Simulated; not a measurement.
# MoO2F2 (model structure): what the settings do to the optical spectrum

Settings are changed, step by step, from a base run on MoO2F2 (model structure). The structure is a model built here, which may or may not match a known phase.

Method: DFT, PBE, plane-wave PAW, default files, scalar-relativistic, independent-particle optical response without local fields.

## (1) Set-up

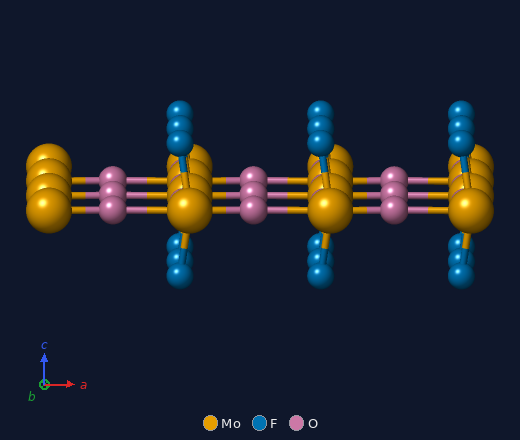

The cell as given, nearly edge on (molybdenum orange, fluorine blue, oxygen pink). 3×3×1 cells are drawn. Bonds to atoms that aren't drawn are left out. Some periodic images of atoms are drawn too.

The cell holds 5 atoms: 1 Mo, 2 F and 2 O. Cell: a = 3.802 Å, b = 3.802 Å, c = 31.001 Å, α = 90.0°, β = 90.0°, γ = 90.2°. All W replaced by Mo in a single layer of WO2F2. Vacuum lies along c. The height across the vacuum is the one that the program set for its solve, not the one typed.

## (2) Relaxation

The structure was built or cut out here, so it is relaxed before any spectrum is computed.

This step: DFT, PBE, plane-wave PAW, default files, scalar-relativistic, relaxation.

File input.yaml:

```yaml
crystal:
  lattice:
    - [3.80211381, 0.0, 0.0]
    - [-0.01595855, 3.80208033, 0.0]
    - [0.0, 0.0, 19.66518055]
  atoms:
    - { symbol: Mo, position: [0.0, 0.0, 0.5] }
    - { symbol: F, position: [0.93195364, 0.06804636, 0.40845492] }
    - { symbol: F, position: [0.93195364, 0.06804636, 0.59154508] }
    - { symbol: O, position: [0.45464409, 0.04155594, 0.5] }
    - { symbol: O, position: [0.95844406, 0.54535591, 0.5] }
  periodic: [true, true, false]
kpoints:
  mp_grid: { grid: [7, 7, 1] }
scf:
  occupations: { method: fermi_dirac, width: 0.05 }
hamiltonian:
  xc: pbe
  pseudopotentials: { kind: paw }
output:
  forces: true
  stress: true
relax:
  f_tol: 0.02
  max_steps: 50
  cell: {}
```

Launch:

```
> dft run input.yaml --threads 4 --pin off --max-ram 8192MiB --backend cpu --events-out ev --progress --plain --runs-dir out
```

Numbers of over 12 decimals in the logs are rounded to 6 here.

What it wrote:

```text
[...]
cell:  # Å, volume = 497.0975 Å³
    - [4.004369, 0.00175345, 0.0]
    - [-0.015054, 4.004341, 0.0]
    - [0.0, 0.0, 31.001002]
  atoms:
    - { symbol: Mo, position: [0.016905, -0.016905, 0.317170] }
    - { symbol: F, position: [0.923836, 0.076164, 0.259802] }
    - { symbol: F, position: [0.923836, 0.076164, 0.374538] }
    - { symbol: O, position: [0.444691, 0.032272, 0.317170] }
    - { symbol: O, position: [0.967728, 0.555309, 0.317170] }
[key lines of the parts left out:]
SCF converged after 8 iterations
Free energy (F): -7708.508513 eV
Fermi energy:    -7.384740 eV
P = ½ c Tr σ = 0.0467 N/m
```

Wall time 15 s (4 threads of AMD EPYC 9R45, shared host); peak memory 0.83 GiB.

With the open boundary the program solves in a cell lengthened to 31.0 Å along the normal; volumes below are of that cell.

The steps of the relaxation:

```
step  energy less that of the first step (eV)  largest force component (eV/Å)  volume (Å³)
   1                                   0.0000                          0.7353       448.15
   2                                  -0.1019                          0.6966       463.53
   3                                  -0.1378                          0.4957       474.60
   4                                  -0.1532                          0.1546       484.41
   5                                  -0.1534                          0.0404       486.28
   6                                  -0.1536                          0.0157       486.14
  7*                                  -0.1991                          0.0192       486.14
   8                                  -0.1985                          0.1348       493.39
   9                                  -0.1981                          0.0267       496.28
  10                                  -0.1979                          0.0090       496.85
  11                                  -0.1978                          0.0018       497.10
 12*                                  -0.2056                          0.0021       497.10
```

Relaxation steps marked * repeat the geometry before them on a plane-wave basis chosen anew for their cell, so energy and pressure can jump there.

The run keeps the 4 symmetry operations that it works with, so distortions that break them were not tested.

```
cell as run  before  after  change
      a (Å)   3.802  4.004  +5.3 %
      b (Å)   3.802  4.004  +5.3 %
      γ (°)   90.24  90.19  -0.1 %
```

The atoms that moved most (Å, along periodic axes as changes of fractional coordinates times the final cell, across vacuum about the mean position):

```
atom      dx      dy      dz  length
 Mo1   0.068  -0.068   0.000   0.096
  O5   0.037   0.040   0.000   0.054
  O4  -0.040  -0.037   0.000   0.054
  F3  -0.033   0.032  -0.022   0.051
  F2  -0.033   0.032   0.022   0.051
```

The relaxed structure:

```cif
data_structure
_symmetry_space_group_name_H-M 'P 1'
_symmetry_Int_Tables_number 1
_cell_length_a 4.0044
_cell_length_b 4.0044
_cell_length_c 31.0010
_cell_angle_alpha 90.000
_cell_angle_beta 90.000
_cell_angle_gamma 90.190
_cell_volume 497.10
loop_
_atom_site_label
_atom_site_type_symbol
_atom_site_fract_x
_atom_site_fract_y
_atom_site_fract_z
_atom_site_occupancy
Mo1 Mo 0.01691 0.98309 0.31717 1
F2 F 0.92384 0.07616 0.25980 1
F3 F 0.92384 0.07616 0.37454 1
O4 O 0.44469 0.03227 0.31717 1
O5 O 0.96773 0.55531 0.31717 1
```

The relaxation ends with a largest force component of 0.0021 eV/Å.

## (3) Spectrum

With the density converged, the vertical transitions are summed over the zone.

This step: DFT, PBE, plane-wave PAW, default files, scalar-relativistic, independent-particle optical response without local fields.

File input.yaml:

```yaml
crystal:
  lattice:
    - [4.0043688988, 0.0017534485, 0.0]
    - [-0.0150540389, 4.0043409855, 0.0]
    - [0.0, 0.0, 18.56]
  atoms:
    - { symbol: Mo, position: [0.0169050229, -0.0169050229, 0.5] }
    - { symbol: F, position: [0.9238356226, 0.0761643774, 0.4041780454] }
    - { symbol: F, position: [0.9238356226, 0.0761643774, 0.5958219546] }
    - { symbol: O, position: [0.4446912238, 0.0322720619, 0.5] }
    - { symbol: O, position: [0.9677279381, 0.5553087762, 0.5] }
kpoints:
  mp_grid: { grid: [7, 7, 1] }
scf:
  occupations: { method: fixed }
hamiltonian:
  xc: pbe
  pseudopotentials: { kind: paw }
output:
  optics:
    e_range: [0, 20]
    de: 0.05
    sigma: 0.05
    nscf_kmesh: { grid: [10, 10, 1] }
    bands: { spectra_wanted_up_to: 20 }
```

What it wrote:

```text
[...]
Crystal: 5 atoms, lattice volume = 297.607 Å³
Basis set: ecut = 420 eV, 5843 PW (Γ)
Bands: 25, of which v1, the nominal top of the filled ones, is band 20 counted from 1 (19 counted from 0)
[...]
k-points: 16 of 49 (time reversal used)
[...]
SCF 1 converged in 9 iterations: F = -7708.508963 eV  dr2 = 7.73e-12
[...]
SCF converged after 9 iterations
Free energy (F): -7708.508963 eV
[...]
Fermi energy:    -6.096669 eV
[...]
(head of the table of spectra)
# eps_inf(xx yy zz) = 1.926151 1.927302 1.638688
# eps_inf_bands = all
# eps_inf_summed_bands(xx yy zz) = 1.896872 1.898030 1.609063
# eps_inf_completed(xx yy zz) = 1.926151 1.927302 1.638688
# k_sum = mesh_cells
# eps2_relative_error = 0.0013
# eps_inf_relative_error = 0.0044
# f_sum_n_eff(xx yy zz) = 20.457421 20.458824 20.588342 of n_electrons = 40.000000
# f_sum_n_eff_momentum_only(xx yy zz) = 18.151852 18.152835 18.427265
# n_bands = 87
# n_bands_set_by = photon_energy
# valid_up_to_ev = 27.049362
# evaluated_top_ev = 91.750000
# all_electron_strengths = true
# band_completion = completed
# lanczos_steps = 8
# wanted_up_to_ev = 20.000000
# change_inside_cells = 0.0010 (estimated)
```

It took 17 s on 4 threads; peak memory 1.4 GiB.

Numbers from this step:

* static polarisability along x: 1.368 Å
* onset (0.5 % absorbance, or the direct gap if higher): 4.134 eV
* strongest absorbance peak: 5.075 eV
* peak absorbance: 26.08 %
* least direct gap on the mesh: 4.134 eV
* bands summed: 87
* spectra valid up to: 27.05 eV
* program's estimate of the k-sum error in Im epsilon: 0.13 %
* electrons in the f-sum: 20.46

The absorbance of the free sheet, E ∥ x or y has structure finer than the step of the table below, so its rows give means over 1 eV, whole bins alone (the curve runs from 0 to 20 eV). Peaks (eV: height): 4.4: 16.7, 5.0: 25.6, 7.2: 16.4.

Absorbance of the free sheet, E ∥ x or y against photon energy; means over each step:

```
photon energy (eV)  absorbance of the free sheet, E ∥ x or y (%)
                 3                                             0
                 4                                          3.81
                 5                                          9.43
                 6                                          2.09
                 7                                          6.97
                 8                                          5.76
                 9                                          4.99
                10                                          3.41
                11                                          2.57
                12                                          2.43
                13                                          2.29
                14                                          2.61
                15                                          2.76
                16                                          3.21
                17                                          3.56
                18                                          3.86
                19                                          4.07
```

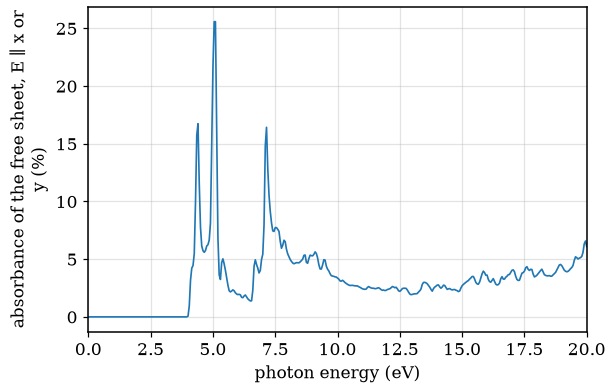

Absorbance of the free sheet, E ∥ x or y, plotted against photon energy.

## (4) Functional LDA

The cell stays as it is, so only the potential changes with the functional.

This step: DFT, LDA, plane-wave PAW, default files, scalar-relativistic, independent-particle optical response without local fields.

Edit input.yaml of step 3 so:

```diff
@@ -16,3 +16,3 @@
 hamiltonian:
-  xc: pbe
+  xc: lda
   pseudopotentials: { kind: paw }
```

What it wrote:

```text
[...]
Crystal: 5 atoms, lattice volume = 297.607 Å³
Basis set: ecut = 420 eV, 5843 PW (Γ)
Bands: 25, of which v1, the nominal top of the filled ones, is band 20 counted from 1 (19 counted from 0)
[...]
k-points: 16 of 49 (time reversal used)
[...]
SCF 1 converged in 10 iterations: F = -7541.098218 eV  dr2 = 7.80e-12
[...]
SCF converged after 10 iterations
Free energy (F): -7541.098218 eV
[...]
Fermi energy:    -6.391116 eV
[...]
(head of the table of spectra)
# eps_inf(xx yy zz) = 1.943152 1.944307 1.649352
# eps_inf_bands = all
# eps_inf_summed_bands(xx yy zz) = 1.914382 1.915543 1.620256
# eps_inf_completed(xx yy zz) = 1.943152 1.944307 1.649352
# k_sum = mesh_cells
# eps2_relative_error = 0.0012
# eps_inf_relative_error = 0.0043
# f_sum_n_eff(xx yy zz) = 20.620757 20.622122 20.754573 of n_electrons = 40.000000
# f_sum_n_eff_momentum_only(xx yy zz) = 18.384958 18.385924 18.660925
# n_bands = 86
# n_bands_set_by = photon_energy
# valid_up_to_ev = 26.976393
# evaluated_top_ev = 91.200000
# all_electron_strengths = true
# band_completion = completed
# lanczos_steps = 9
# wanted_up_to_ev = 20.000000
# change_inside_cells = 0.0010 (estimated)
```

Elapsed: 17 s, on 4 threads; peak memory 1.5 GiB; 67 s of CPU time.

This step gave:

- static polarisability along x: 1.393 Å
- onset (0.5 % absorbance, or the direct gap if higher): 4.102 eV
- strongest absorbance peak: 5.048 eV
- peak absorbance: 26.10 %
- least direct gap on the mesh: 4.102 eV
- bands summed: 86
- spectra valid up to: 26.98 eV
- program's estimate of the k-sum error in Im epsilon: 0.12 %
- electrons in the f-sum: 20.62

The absorbance of the free sheet has structure finer than the step of the table below, so its rows give means over 1 eV, whole bins alone (the curve runs from 0 to 20 eV). Peaks (eV: height): base run 4.4: 16.7, 5.0: 25.6, 7.2: 16.4; functional LDA 4.3: 17.1, 5.0: 26.1, 7.1: 16.8, 19.6: 7.34.

The runs together. Table of absorbance of the free sheet by photon energy; means over each step:

```
photon energy (eV)  base run (%)  functional LDA (%)
                 3             0                   0
                 4          3.81                4.04
                 5          9.43                9.45
                 6          2.09                2.09
                 7          6.97                7.21
                 8          5.76                5.62
                 9          4.99                5.11
                10          3.41                3.37
                11          2.57                2.60
                12          2.43                2.51
                13          2.29                2.31
                14          2.61                2.80
                15          2.76                2.98
                16          3.21                3.34
                17          3.56                3.56
                18          3.86                3.89
                19          4.07                4.50
```

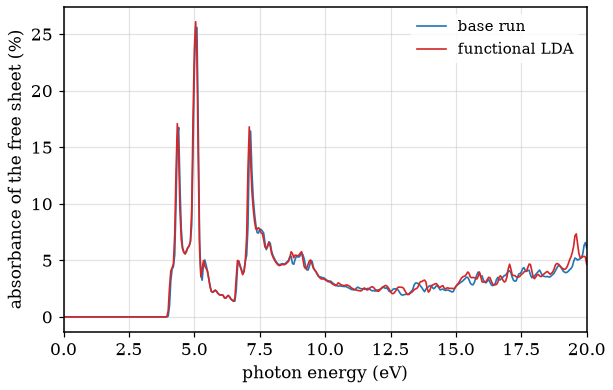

Absorbance of the free sheet against photon energy.

The static polarisability goes from 1.37 to 1.39 Å, the least direct gap goes from 4.13 to 4.10 eV, the onset goes from 4.13 to 4.10 eV and the strongest peak goes from 5.07 to 5.05 eV, at about the same cost.

## (5) Scissors of 0.8 eV

The gap is opened by hand; the transitions move up and the static response falls.

This step: DFT, PBE, plane-wave PAW, default files, scalar-relativistic, independent-particle optical response without local fields.

Edit input.yaml of step 4 so:

```diff
@@ -16,3 +16,3 @@
 hamiltonian:
-  xc: lda
+  xc: pbe
   pseudopotentials: { kind: paw }
@@ -23,2 +23,3 @@
     sigma: 0.05
+    scissors: 0.8
     nscf_kmesh: { grid: [10, 10, 1] }
```

What it wrote:

```text
[...]
Crystal: 5 atoms, lattice volume = 297.607 Å³
Basis set: ecut = 420 eV, 5843 PW (Γ)
Bands: 25, of which v1, the nominal top of the filled ones, is band 20 counted from 1 (19 counted from 0)
[...]
k-points: 16 of 49 (time reversal used)
[...]
SCF 1 converged in 9 iterations: F = -7708.508963 eV  dr2 = 7.73e-12
[...]
SCF converged after 9 iterations
Free energy (F): -7708.508963 eV
[...]
Fermi energy:    -6.096669 eV
[...]
(head of the table of spectra)
# eps_inf(xx yy zz) = 1.824878 1.825846 1.583362
# eps_inf_bands = all
# eps_inf_summed_bands(xx yy zz) = 1.793330 1.794305 1.551572
# eps_inf_completed(xx yy zz) = 1.824878 1.825846 1.583362
# k_sum = mesh_cells
# eps2_relative_error = 0.0013
# eps_inf_relative_error = 0.0045
# f_sum_n_eff(xx yy zz) = 19.884097 19.885592 20.058058 of n_electrons = 40.000000
# f_sum_n_eff_momentum_only(xx yy zz) = 17.709063 17.710086 18.018510
# n_bands = 82
# n_bands_set_by = photon_energy
# valid_up_to_ev = 26.787745
# evaluated_top_ev = 90.900000
# all_electron_strengths = true
# band_completion = completed
# lanczos_steps = 8
# wanted_up_to_ev = 20.000000
# change_inside_cells = 0.0011 (estimated)
```

Wall time 16 s (4 threads); peak memory 1.4 GiB; 64 s of CPU time.

Read-outs, printed or worked out from the files:

| Quantity | Value |
| --- | --- |
| static polarisability along x | 1.218 Å |
| onset (0.5 % absorbance, or the direct gap if higher) | 4.934 eV |
| strongest absorbance peak | 5.874 eV |
| peak absorbance | 28.77 % |
| least direct gap on the mesh | 4.934 eV |
| bands summed | 82 |
| spectra valid up to | 26.79 eV |
| program's estimate of the k-sum error in Im epsilon | 0.13 % |
| electrons in the f-sum | 19.88 |

The absorbance of the free sheet has structure finer than the step of the table below, so its rows give means over 1 eV, whole bins alone (the curve runs from 0 to 20 eV). Peaks (eV: height): base run 4.4: 16.7, 5.0: 25.6, 7.2: 16.4; scissors of 0.8 eV 5.2: 19.1, 5.8: 28.3, 8.0: 17.9.

The runs together. The absorbance of the free sheet by photon energy; means over each step:

```
photon energy (eV)  base run (%)  scissors of 0.8 eV (%)
                 3             0                       0
                 4          3.81                       0
                 5          9.43                    5.82
                 6          2.09                    9.89
                 7          6.97                    2.34
                 8          5.76                    8.68
                 9          4.99                    5.76
                10          3.41                    5.21
                11          2.57                    3.35
                12          2.43                    2.69
                13          2.29                    2.57
                14          2.61                    2.52
                15          2.76                    2.66
                16          3.21                    3.02
                17          3.56                    3.43
                18          3.86                    3.90
                19          4.07                    3.90
```

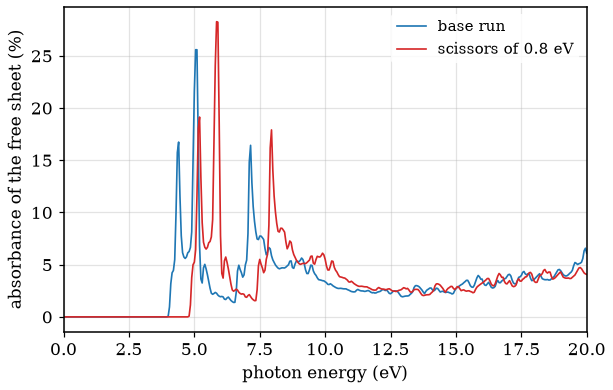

Absorbance of the free sheet, plotted against photon energy.

The static polarisability goes from 1.37 to 1.22 Å, the least direct gap goes from 4.13 to 4.93 eV, the onset goes from 4.13 to 4.93 eV and the strongest peak goes from 5.07 to 5.87 eV, at about the same cost.

## (6) Another setting tried

In this try the input is made faulty on purpose, to show what that does.

Edit input.yaml of step 5 so:

```diff
@@ -15,2 +15,3 @@
   occupations: { method: fixed }
+  max_iter: 60
 hamiltonian:
@@ -21,5 +22,4 @@
     e_range: [0, 20]
-    de: 0.05
+    de: 1.0
     sigma: 0.05
-    scissors: 0.8
     nscf_kmesh: { grid: [10, 10, 1] }
```

What it wrote:

```text
[...]
Crystal: 5 atoms, lattice volume = 297.607 Å³
Basis set: ecut = 420 eV, 5843 PW (Γ)
Bands: 25, of which v1, the nominal top of the filled ones, is band 20 counted from 1 (19 counted from 0)
Symmetry: 4 space group operations
[...]
k-points: 16 of 49 (time reversal used)
[...]
SCF iter   1: F=—  HF=-7708.506001 eV  |F-HF|=—  |Δ(HF+E_count)|=         —  Δρ=2.02e-3  dr2=6.46e-3  ethr=1.77e-3  ⟨swp⟩=5.8  Hψ=1931  notcnv=0  defer=40
[...]
SCF iter   9: F=-7708.508963 eV  HF=-7708.508963 eV  |F-HF|=1.46e-11  |Δ(HF+E_count)|=   3.58e-9  Δρ=7.02e-8  dr2=7.73e-12  ethr=1.00e-12  ⟨swp⟩=8.9  Hψ=1736  notcnv=0
SCF 1 converged in 9 iterations: F = -7708.508963 eV  dr2 = 7.73e-12
[...]
NSCF: frozen V_eff on 31 k-points
[...]
output.optics: what the bands over the 87 summed would add to eps1, eps2 and the energy-loss function is held between a lower and an upper bound (8 Lanczos steps). eps1, eps2 and their loss function (loss_summed_bands) are given on every row as the summed bands alone make them. Along an axis, on a row where the two bounds hold the loss function to about 1 % of the greater of itself and 0.5 % of |1/eps|, its cell (loss_completed) is given, with the completed eps1 and eps2 that it is formed of (a cell that is left empty reads nan in the table and null in the record). The two bounds hold it so along every axis on all 21 rows up to 20.000 eV. [rest of the remark cut]
SCF converged after 9 iterations
Free energy (F): -7708.508963 eV
[...]
Internal energy: -7708.508963 eV  (E = F + TS)
E sigma→0 (E₀):  -7708.508963 eV
Fermi energy:    -6.096669 eV
[...]
--- Band table (eV; the first three rows and the last of 16) ---
  k-point 0: bands = [... 16 lower, -7.9617, -7.5514, -7.4760, -7.3519, -2.8528, -2.6710, -2.4444, -0.5824, ... 1 higher]
  k-point 1: bands = [... 16 lower, -7.8214, -7.5232, -7.4147, -7.1999, -2.8588, -2.6336, -2.3515, -0.4134, ... 1 higher]
  k-point 2: bands = [... 16 lower, -7.7430, -7.5441, -7.1131, -7.0936, -2.5946, -2.5180, -2.0623, -0.4206, ... 1 higher]
  k-point 15: bands = [... 16 lower, -7.9988, -6.9270, -6.8365, -6.0967, -1.8549, -1.7515, -1.7320, 1.4618, ... 1 higher]
```

It took 17 s on 4 threads; peak memory 1.5 GiB; 65 s of CPU time.

The run finished. A setting was moved off its sound value on purpose, so it serves as a test and not as the result.

The fault put into the input: rows far coarser than the lines (output.optics.de = 1.0).

The base run's input doesn't have this fault.

(Continued in part 2 of 2.)

[Logs are printed without paths, hosts, clocks, repeated set-up lines and the standing remarks that a program may print on its own settings, such as how far it seeks lower states.]

[Hosts, paths, dates, database ids (printed as entryN), source tags and the programs' standing remarks are cut or masked in the printed files.]
